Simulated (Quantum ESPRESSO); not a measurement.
# Angle-resolved view of the (001) face of LiPb (slab Li2Pb3), part 6 of 6

How far below the vacuum do the levels of the (001) face of LiPb (slab Li2Pb3) lie, and where along the normal do they sit?

Quantum ESPRESSO 7.5; DFT, PBEsol, plane waves, ultrasoft GBRV pseudopotentials, scalar-relativistic (the session's first sound run).

So far, work function, upper face (eV): step 4 (planar potential and vacuum level) 4.02; step 8 (with spin–orbit coupling: planar potential) 3.86.

### 9. With spin–orbit coupling

Level of this step: DFT, PBEsol, plane waves, norm-conserving PseudoDojo pseudopotentials, with spin-orbit coupling (Quantum ESPRESSO).

The bands are solved at chosen points on the fixed potential.

bands.in

```
&control
  calculation = 'bands'
  prefix = 'pes'
  outdir = './tmp'
  pseudo_dir = './pp'
  verbosity = 'high'
/
&system
  ibrav = 0
  nat = 5
  ntyp = 2
  ecutwfc = 74.0
  ecutrho = 296.0
  occupations = 'smearing'
  nbnd = 66
  smearing = 'fd'
  degauss = 0.00367
  noncolin = .true.
  lspinorb = .true.
/
&electrons
  conv_thr = 3e-08
  mixing_beta = 0.3
  electron_maxstep = 120
  mixing_mode = 'local-TF'
  diago_full_acc = .true.
/
ATOMIC_SPECIES
Pb 207.2000 Pb.upf
Li 6.9400 Li.upf
CELL_PARAMETERS angstrom
 3.541842850 0.000000000 0.000000000
 0.000000000 3.541842850 0.000000000
 0.000000000 0.000000000 21.083687330
ATOMIC_POSITIONS crystal
Pb 1.000000000 1.000000000 0.658668790
Li 0.500000000 0.500000000 0.575603860
Pb 1.000000000 1.000000000 0.500000000
Li 0.500000000 0.500000000 0.424396140
Pb 1.000000000 1.000000000 0.341331210
K_POINTS crystal
61
 0.50000000 0.50000000 0.00000000 1
 0.47500000 0.47500000 0.00000000 1
 0.45000000 0.45000000 0.00000000 1
 0.42500000 0.42500000 0.00000000 1
 0.40000000 0.40000000 0.00000000 1
 0.37500000 0.37500000 0.00000000 1
 ! [... 53 more points ...]
 0.50000000 0.47500000 0.00000000 1
 0.50000000 0.50000000 0.00000000 1
```

On the command line:

```
$ OMP_NUM_THREADS=1 mpirun -n 4 pw.x -nk 4 -in bands.in > bands.out
```

Output:

```text
[banner, memory and clock lines left out]
Program PWSCF v.7.5 starts

          URL

     Atomic positions and unit cell read from directory:
     ./tmp/pes.save/

     Message from routine setup:
     using ibrav=0 with symmetry is DISCOURAGED, use correct ibrav instead

     G-vector sticks info

     bravais-lattice index     =            0
     lattice parameter (alat)  =       6.6931  a.u.
     unit-cell volume          =    1784.8501 (a.u.)^3
     number of atoms/cell      =            5
     number of atomic types    =            2
     number of electrons       =        48.00
     number of Kohn-Sham states=           66
     kinetic-energy cutoff     =      74.0000  Ry
     charge density cutoff     =     296.0000  Ry
     Exchange-correlation= PBESOL
                           (   1   4  10   8   0   0   0)
     Non magnetic calculation with spin-orbit

     celldm(1)=   6.693113  celldm(2)=   0.000000  celldm(3)=   0.000000
     celldm(4)=   0.000000  celldm(5)=   0.000000  celldm(6)=   0.000000

     crystal axes: (cart. coord. in units of alat)
               a(1) = (   1.000000   0.000000   0.000000 )
               a(2) = (   0.000000   1.000000   0.000000 )
               a(3) = (   0.000000   0.000000   5.952745 )

     reciprocal axes: (cart. coord. in units 2 pi/alat)
               b(1) = (  1.000000  0.000000  0.000000 )
               b(2) = (  0.000000  1.000000  0.000000 )
               b(3) = (  0.000000  0.000000  0.167990 )

     PseudoPot. # 1 for Pb read from file:
     ./pp/Pb.upf
     Pseudo is Norm-conserving + core correction, Zval = 14.0
     Generated using ONCVPSP code by D. R. Hamann
     Using radial grid of 1760 points, 10 beta functions with:
                l(1) =   0
                l(2) =   0
                l(3) =   1
                l(4) =   1
                l(5) =   1
                l(6) =   1
                l(7) =   2
                l(8) =   2
                l(9) =   2
               l(10) =   2

     PseudoPot. # 2 for Li read from file:
     ./pp/Li.upf
     Pseudo is Norm-conserving, Zval =  3.0
     Generated using ONCVPSP code by D. R. Hamann
     Using radial grid of 1944 points,  6 beta functions with:
                l(1) =   0
                l(2) =   0
                l(3) =   1
                l(4) =   1
                l(5) =   1
                l(6) =   1

     atomic species   valence    mass     pseudopotential
     Pb               14.00   207.20000     Pb( 1.00)
     Li                3.00     6.94000     Li( 1.00)

     16 Sym. Ops., with inversion, found

                                    s                        frac. trans.

      isym =  1     identity

 cryst.   s( 1) = (     1          0          0      )
                  (     0          1          0      )
                  (     0          0          1      )

 cart.    s( 1) = (  1.0000000  0.0000000  0.0000000 )
                  (  0.0000000  1.0000000  0.0000000 )
                  (  0.0000000  0.0000000  1.0000000 )

      isym =  2     180 deg rotation - cart. axis [0,0,1]

 cryst.   s( 2) = (    -1          0          0      )
                  (     0         -1          0      )
                  (     0          0          1      )

 cart.    s( 2) = ( -1.0000000  0.0000000  0.0000000 )
                  (  0.0000000 -1.0000000  0.0000000 )
                  (  0.0000000  0.0000000  1.0000000 )

      isym =  3     180 deg rotation - cart. axis [0,1,0]

 cryst.   s( 3) = (    -1          0          0      )
                  (     0          1          0      )
                  (     0          0         -1      )

 cart.    s( 3) = ( -1.0000000  0.0000000  0.0000000 )
                  (  0.0000000  1.0000000  0.0000000 )
                  (  0.0000000  0.0000000 -1.0000000 )

      isym =  4     180 deg rotation - cart. axis [1,0,0]

 cryst.   s( 4) = (     1          0          0      )
                  (     0         -1          0      )
                  (     0          0         -1      )

 cart.    s( 4) = (  1.0000000  0.0000000  0.0000000 )
                  (  0.0000000 -1.0000000  0.0000000 )
                  (  0.0000000  0.0000000 -1.0000000 )

      isym =  5     180 deg rotation - cart. axis [1,1,0]

 cryst.   s( 5) = (     0          1          0      )
[...]
cart.    s( 5) = (  0.0000000  1.0000000  0.0000000 )
[...]
isym =  6     180 deg rotation - cart. axis [1,-1,0]

 cryst.   s( 6) = (     0         -1          0      )
[...]
cart.    s( 6) = (  0.0000000 -1.0000000  0.0000000 )
[...]
isym =  7      90 deg rotation - cart. axis [0,0,-1]

 cryst.   s( 7) = (     0         -1          0      )
[...]
cart.    s( 7) = (  0.0000000  1.0000000  0.0000000 )
[...]
isym =  8      90 deg rotation - cart. axis [0,0,1]

 cryst.   s( 8) = (     0          1          0      )
[...]
cart.    s( 8) = (  0.0000000 -1.0000000  0.0000000 )
[...]
isym =  9     inversion

 cryst.   s( 9) = (    -1          0          0      )
[...]
cart.    s( 9) = ( -1.0000000  0.0000000  0.0000000 )
[...]
isym = 10     inv. 180 deg rotation - cart. axis [0,0,1]

 cryst.   s(10) = (     1          0          0      )
[...]
cart.    s(10) = (  1.0000000  0.0000000  0.0000000 )
[...]
isym = 11     inv. 180 deg rotation - cart. axis [0,1,0]

 cryst.   s(11) = (     1          0          0      )
[...]
cart.    s(11) = (  1.0000000  0.0000000  0.0000000 )
[...]
isym = 12     inv. 180 deg rotation - cart. axis [1,0,0]

 cryst.   s(12) = (    -1          0          0      )
[...]
cart.    s(12) = ( -1.0000000  0.0000000  0.0000000 )
[...]
isym = 13     inv. 180 deg rotation - cart. axis [1,1,0]

 cryst.   s(13) = (     0         -1          0      )
[...]
cart.    s(13) = (  0.0000000 -1.0000000  0.0000000 )
[...]
isym = 14     inv. 180 deg rotation - cart. axis [1,-1,0]

 cryst.   s(14) = (     0          1          0      )
[...]
cart.    s(14) = (  0.0000000  1.0000000  0.0000000 )
[...]
isym = 15     inv.  90 deg rotation - cart. axis [0,0,-1]

 cryst.   s(15) = (     0          1          0      )
                  (    -1          0          0      )
                  (     0          0         -1      )

 cart.    s(15) = (  0.0000000 -1.0000000  0.0000000 )
[...]
k(    3) = (   0.4500000   0.4500000   0.0000000), wk =   0.0163934
        k(    4) = (   0.4250000   0.4250000   0.0000000), wk =   0.0163934
        k(    5) = (   0.4000000   0.4000000   0.0000000), wk =   0.0163934
        k(    6) = (   0.3750000   0.3750000   0.0000000), wk =   0.0163934
        k(    7) = (   0.3500000   0.3500000   0.0000000), wk =   0.0163934
        k(    8) = (   0.3250000   0.3250000   0.0000000), wk =   0.0163934
        k(    9) = (   0.3000000   0.3000000   0.0000000), wk =   0.0163934
        k(   10) = (   0.2750000   0.2750000   0.0000000), wk =   0.0163934
        k(   11) = (   0.2500000   0.2500000   0.0000000), wk =   0.0163934
        k(   12) = (   0.2250000   0.2250000   0.0000000), wk =   0.0163934
        k(   13) = (   0.2000000   0.2000000   0.0000000), wk =   0.0163934
        k(   14) = (   0.1750000   0.1750000   0.0000000), wk =   0.0163934
        k(   15) = (   0.1500000   0.1500000   0.0000000), wk =   0.0163934
        k(   16) = (   0.1250000   0.1250000   0.0000000), wk =   0.0163934
[...]
cryst. coord.
[...]
k(   54) = (   0.5000000   0.3250000   0.0000000), wk =   0.0163934
        k(   55) = (   0.5000000   0.3500000   0.0000000), wk =   0.0163934
        k(   56) = (   0.5000000   0.3750000   0.0000000), wk =   0.0163934
        k(   57) = (   0.5000000   0.4000000   0.0000000), wk =   0.0163934
        k(   58) = (   0.5000000   0.4250000   0.0000000), wk =   0.0163934
        k(   59) = (   0.5000000   0.4500000   0.0000000), wk =   0.0163934
        k(   60) = (   0.5000000   0.4750000   0.0000000), wk =   0.0163934
        k(   61) = (   0.5000000   0.5000000   0.0000000), wk =   0.0163934

     Dense  grid:   153435 G-vectors     FFT dimensions: (  40,  40, 225)

     Dynamical RAM for                 wfc:      38.65 MB

     Dynamical RAM for     wfc (w. buffer):      38.65 MB

     Dynamical RAM for           str. fact:       4.68 MB

     Dynamical RAM for           local pot:       0.00 MB

     Dynamical RAM for          nlocal pot:      38.06 MB

     Dynamical RAM for                qrad:       7.23 MB

     Dynamical RAM for          rho,v,vnew:      61.05 MB

     Dynamical RAM for           G-vectors:       9.95 MB

     Dynamical RAM for          h,s,v(r/c):       0.80 MB

     Dynamical RAM for          <psi|beta>:       0.26 MB

     Dynamical RAM for                 psi:      77.29 MB

     Dynamical RAM for                hpsi:      77.29 MB

     Dynamical RAM for      wfcinit/wfcrot:      58.07 MB

     The potential is recalculated from file :
     ./tmp/pes.save/charge-density

     Starting wfcs are   62 randomized atomic wfcs +    4 random wfcs

     Band Structure Calculation
     Davidson diagonalization with overlap

     Computing kpt #:     1  of    16 on this pool

     Computing kpt #:     2  of    16 on this pool

     Computing kpt #:     3  of    16 on this pool

     Computing kpt #:     4  of    16 on this pool

     Computing kpt #:     5  of    16 on this pool

     Computing kpt #:     6  of    16 on this pool

     Computing kpt #:     7  of    16 on this pool

     Computing kpt #:     8  of    16 on this pool

     Computing kpt #:     9  of    16 on this pool

     Computing kpt #:    10  of    16 on this pool

     Computing kpt #:    11  of    16 on this pool

     Computing kpt #:    12  of    16 on this pool

     Computing kpt #:    13  of    16 on this pool

     Computing kpt #:    14  of    16 on this pool

     Computing kpt #:    15  of    16 on this pool

     Computing kpt #:    16  of    16 on this pool

     ethr =  6.25E-11,  avg # of iterations = 40.3

     End of band structure calculation

          k = 0.5000 0.5000 0.0000 ( 19176 PWs)   bands (ev):

   -44.0983 -44.0983 -44.0962 -44.0962 -16.2325 -16.2325 -16.2108 -16.2108
   -16.1552 -16.1552 -16.1545 -16.1545 -16.1062 -16.1062 -16.1059 -16.1059
   -13.7529 -13.7529 -13.6764 -13.6764 -13.6294 -13.6294 -13.6235 -13.6235
   -13.5592 -13.5592 -13.5405 -13.5405 -13.5054 -13.5054 -13.4483 -13.4483
   -13.4453 -13.4453  -5.3783  -5.3783  -4.5699  -4.5699  -3.7774  -3.7774
    -1.3013  -1.3013  -0.4324  -0.4324  -0.1181  -0.1181   0.4080   0.4080
     0.9188   0.9188   1.9588   1.9588   2.4066   2.4066   4.1755   4.1755
     4.4568   4.4568   5.1847   5.1847   5.2396   5.2396   5.8621   5.8621
     6.0447   6.0447

          k = 0.4750 0.4750 0.0000 ( 19143 PWs)   bands (ev):

   -44.0983 -44.0983 -44.0962 -44.0962 -16.2325 -16.2325 -16.2110 -16.2110
   -16.1552 -16.1552 -16.1545 -16.1545 -16.1067 -16.1067 -16.1059 -16.1059
   -13.7520 -13.7520 -13.6766 -13.6766 -13.6286 -13.6286 -13.6230 -13.6230
   -13.5595 -13.5595 -13.5416 -13.5416 -13.5058 -13.5058 -13.4497 -13.4497
   -13.4467 -13.4467  -5.4154  -5.4154  -4.6025  -4.6025  -3.8098  -3.8098
    -1.2737  -1.2737  -0.4069  -0.4069  -0.0966  -0.0966   0.4166   0.4166
     0.9374   0.9374   1.9651   1.9651   2.3711   2.3711   4.2233   4.2233
     4.4259   4.4259   5.2193   5.2193   5.3033   5.3033   5.8890   5.8890
     6.0845   6.0845

          k = 0.4500 0.4500 0.0000 ( 19149 PWs)   bands (ev):

[...]
6.2153   6.2153

          k = 0.4250 0.4250 0.0000 ( 19177 PWs)   bands (ev):

[...]
6.4272   6.4272

          k = 0.4000 0.4000 0.0000 ( 19191 PWs)   bands (ev):

[...]
6.5776   6.5776

          k = 0.3750 0.3750 0.0000 ( 19213 PWs)   bands (ev):

[...]
6.6790   6.6790

          k = 0.3500 0.3500 0.0000 ( 19199 PWs)   bands (ev):

[...]
7.1362   7.1362

          k = 0.3250 0.3250 0.0000 ( 19209 PWs)   bands (ev):

[...]
7.5386   7.5386

          k = 0.3000 0.3000 0.0000 ( 19185 PWs)   bands (ev):

[...]
7.4984   7.4984

          k = 0.2750 0.2750 0.0000 ( 19203 PWs)   bands (ev):

[...]
7.5450   7.5450

          k = 0.2500 0.2500 0.0000 ( 19181 PWs)   bands (ev):

[...]
7.9176   7.9176

          k = 0.2250 0.2250 0.0000 ( 19157 PWs)   bands (ev):

[...]
7.9196   7.9196

          k = 0.2000 0.2000 0.0000 ( 19125 PWs)   bands (ev):

[...]
7.7938   7.7938

          k = 0.1750 0.1750 0.0000 ( 19131 PWs)   bands (ev):

[...]
8.0855   8.0855

          k = 0.1500 0.1500 0.0000 ( 19143 PWs)   bands (ev):

[...]
8.4187   8.4187

          k = 0.1250 0.1250 0.0000 ( 19131 PWs)   bands (ev):

[...]
8.7590   8.7590

[...]
7.9159   7.9159

          k = 0.5000 0.1500 0.0000 ( 19232 PWs)   bands (ev):

[...]
7.9291   7.9291

          k = 0.5000 0.1750 0.0000 ( 19220 PWs)   bands (ev):

[...]
7.8889   7.8889

          k = 0.5000 0.2000 0.0000 ( 19226 PWs)   bands (ev):

[...]
7.7318   7.7318

          k = 0.5000 0.2250 0.0000 ( 19226 PWs)   bands (ev):

[...]
7.4893   7.4893

          k = 0.5000 0.2500 0.0000 ( 19218 PWs)   bands (ev):

[...]
7.2406   7.2406

          k = 0.5000 0.2750 0.0000 ( 19208 PWs)   bands (ev):

[...]
7.1317   7.1317

          k = 0.5000 0.3000 0.0000 ( 19212 PWs)   bands (ev):

   -44.0987 -44.0987 -44.0966 -44.0966 -16.2347 -16.2347 -16.2144 -16.2144
   -16.1566 -16.1566 -16.1547 -16.1547 -16.1130 -16.1130 -16.1103 -16.1103
   -13.7283 -13.7283 -13.6847 -13.6847 -13.6131 -13.6131 -13.6089 -13.6089
   -13.5714 -13.5714 -13.5672 -13.5672 -13.5183 -13.5183 -13.4815 -13.4815
   -13.4751 -13.4751  -6.1642  -6.1642  -5.2854  -5.2854  -4.4802  -4.4802
    -1.4162  -1.4162  -0.3025  -0.3025   0.0553   0.0553   1.0572   1.0572
     1.2870   1.2870   2.3033   2.3033   3.3927   3.3927   3.8166   3.8166
     5.3589   5.3589   5.4858   5.4858   6.2733   6.2733   6.6903   6.6903
     6.8787   6.8787

          k = 0.5000 0.3250 0.0000 ( 19200 PWs)   bands (ev):

[... further rows ...]
```

Run time: 6.4 min. Hardware: 4 MPI ranks of Intel Xeon Platinum 8488C (Sapphire Rapids), shared host.

The electronic bands at the labelled points (eV, zero at the Fermi level; # counts the bands kept):

```
point     #5     #6     #7     #8     #9    #10    #11    #12
    M  -2.10  -2.10  -1.57  -1.57  -1.06  -1.06  -0.02  -0.02
    Γ   0.74   0.74   2.02   2.02   2.71   2.71   2.85   2.85
    X  -2.81  -2.81  -1.76  -1.76   0.58   0.58   2.99   2.99
    M  -2.10  -2.10  -1.57  -1.57  -1.06  -1.06  -0.02  -0.02
```

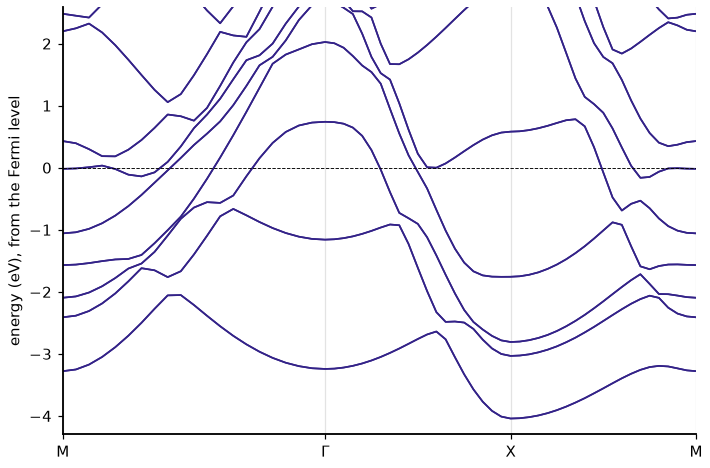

Electronic bands along the path.

Of the bands kept, 8 cross the Fermi level on this path (spinor bands, one electron each).

### 10. Summary of results

```yaml
work_function: 4.02 eV
states_held_at_the_top: -0.87 eV at Γ (47 % on each face); -1.32 eV at M (49 % on each face); -2.76 eV at X (50 % on each face)
```

In words: The Fermi level of the (001) face of LiPb (slab Li2Pb3) lies 4.02 eV below the vacuum. 3 levels of weight over 0.3 between −3.0 and 2.6 eV at the labelled points keep to the outer layers (over 36 % in the top region, under 6 % in the middle), as surface states do (in so thin a slab a quantum-well level with a node in the middle can look the same); of these the nearest to the zero is at -0.87 eV (Γ). At 21.2 eV the valence spectrum has its highest listed peaks within 10.8 eV at 0.7 eV (Pb 6p) and 1.9 eV (Pb 6p). At 1486.7 eV the valence spectrum has its highest listed peaks within 13 eV at 0.8 eV (Pb 6p), 1.8 eV (Pb 6p) and 8.0 eV (Pb 6s), and the deeper Pb 5d line at 16.6 eV is higher still (without the spin–orbit splitting that a measurement shows). The shell named is the one with most of the intensity, cross sections included, not always the one with most states there. Semilocal functionals put filled localised shells such as Pb 5d too near the top of the filled states. Small or evenly spaced maxima in the DOS and spectra can be ripples of the k-mesh or the slab's few quantum-well levels. The slab's own atoms span 6.7 Å, so bulk bands appear as a few quantum-well levels, and states of the two faces can mix.

[Logs are printed without paths, hosts, clocks, repeated set-up lines and the standing remarks that a program may print on its own settings, such as how far it seeks lower states.]

[Hosts, paths, dates, database ids (printed as entryN), source tags and the programs' standing remarks are cut or masked in the printed files.]

[Maps of the electrostatic potential energy from the unnamed code leave out the sawtooth potential of an applied field or a dipole correction, so their vacuum need not be flat; work functions include it.]
